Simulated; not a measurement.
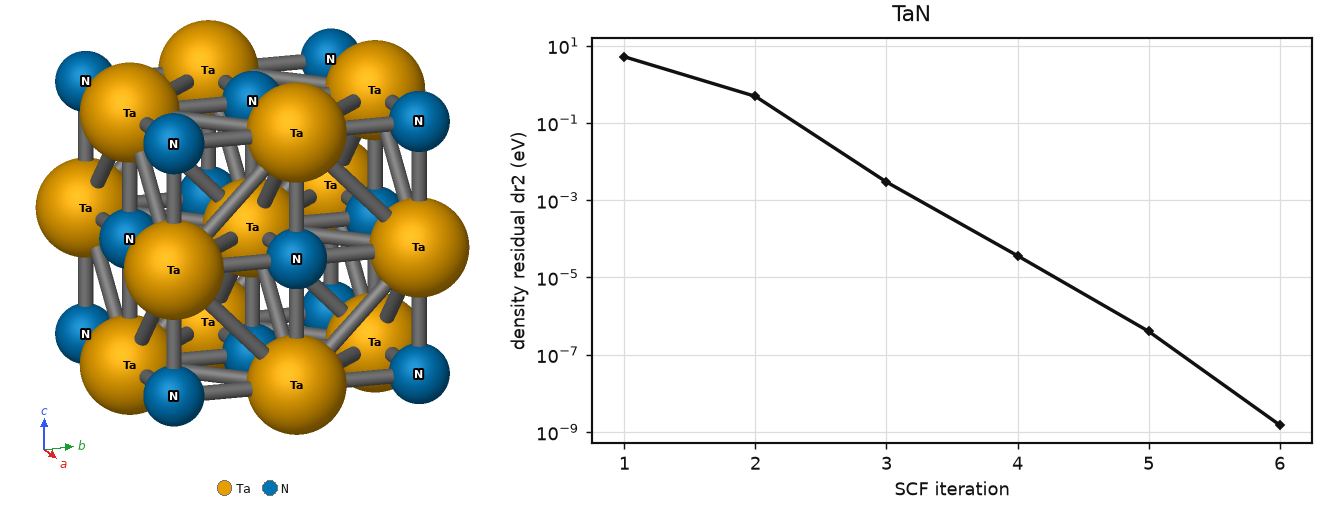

Beside the plot: the structure in its conventional cell.

The plot shows the SCF iterations of a calculation: density residual dr2. The starting density is a sum of atomic densities corrected by a trained network.

TaN (2 atoms in the cell), run with an electronic-structure code.

```
crystal:
  lattice:
    - [0.0, 1.72402163, 1.72402163]
    - [1.72402163, 0.0, 1.72402163]
    - [1.72402163, 1.72402163, 0.0]
  atoms:
    - { symbol: Ta, position: [0.5, 0.5, 0.5] }
    - { symbol: "N", position: [0.0, 0.0, 0.0] }
basis:
  ecutwfc: 420
kpoints:
  mp_grid: { grid: [24, 24, 24] }
hamiltonian:
  xc: pbesol
scf:
  occupations: { method: gaussian, width: 0.15 }
  max_iter: 80
output:
  forces: true
  eigenvalues: true
  stress: true
```

Run as:
```bash
dft run input.yaml --threads 2 --pin off --max-ram 5120MiB --backend cpu --events-out ev --progress --plain --runs-dir out
```

Q: Did the calculation converge?

A: It converged, after 6 iterations. The residual falls at every step.

Q: What is the residual at the start and at the end?

A: It starts near 5 and ends near 2 × 10⁻⁹ eV.

Q: Is anything amiss with this input?

A: The input holds a fault (a lattice far too small). The SCF closed all the same, which doesn't make the results meaningful for the real system.

Cost: the run behind this (2 atoms in its input) took 3.4 s (wall time) on 2 threads of Arm Neoverse V1, with a peak memory of 0.35 GiB. The host was shared, so the time is rough. The program was a development build.
